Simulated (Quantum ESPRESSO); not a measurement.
# Infrared spectrum of BP from first principles

BP (space group F4̄3m, No. 216), a = 4.487 Å. The modes were computed with LDA in Quantum ESPRESSO (a plane-wave cutoff of 1034 eV and 8 × 8 × 8 k-points), at the computed lattice constants. Each line is drawn with a width of 6 cm⁻¹, chosen for the plot; the lines are those of transverse modes, and the longitudinal ones of polar modes lie higher.

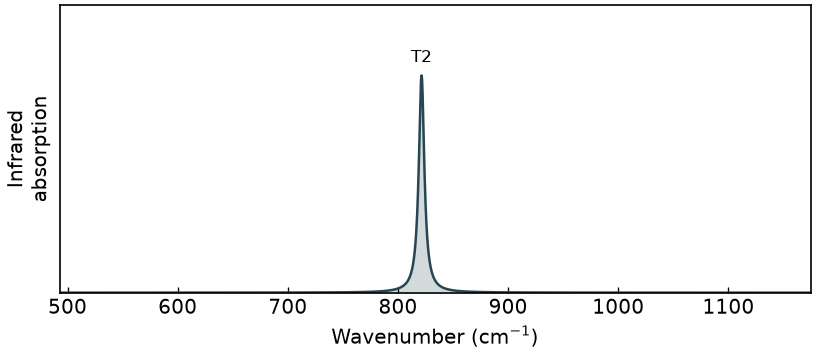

With two atoms in the primitive cell there are 3 optical modes. The two transverse ones lie at 821.4 cm⁻¹; the longitudinal one is lifted by its electric field.

Measured cost of this study's runs, whether or not they are used above (LDA, BP, 2 atoms, k-mesh 8×8×8, cutoff 76 Ry), on shared hosts:

| program | run | hardware | wall time |
| --- | --- | --- | --- |
| Quantum ESPRESSO's pw.x | SCF | 4 MPI ranks of Arm Neoverse V1 | 2.9 s |
| Quantum ESPRESSO's ph.x | phonons by linear response | 4 MPI ranks of Arm Neoverse V1 | 30 s |
| Quantum ESPRESSO's dynmat.x | zone-centre modes, IR and Raman | 1 thread of Arm Neoverse V1 | 0.45 s |

Each time is that of one step. Some steps read the files of earlier runs, which need not all be listed here.

[This study's Quantum ESPRESSO runs used version 7.5.]
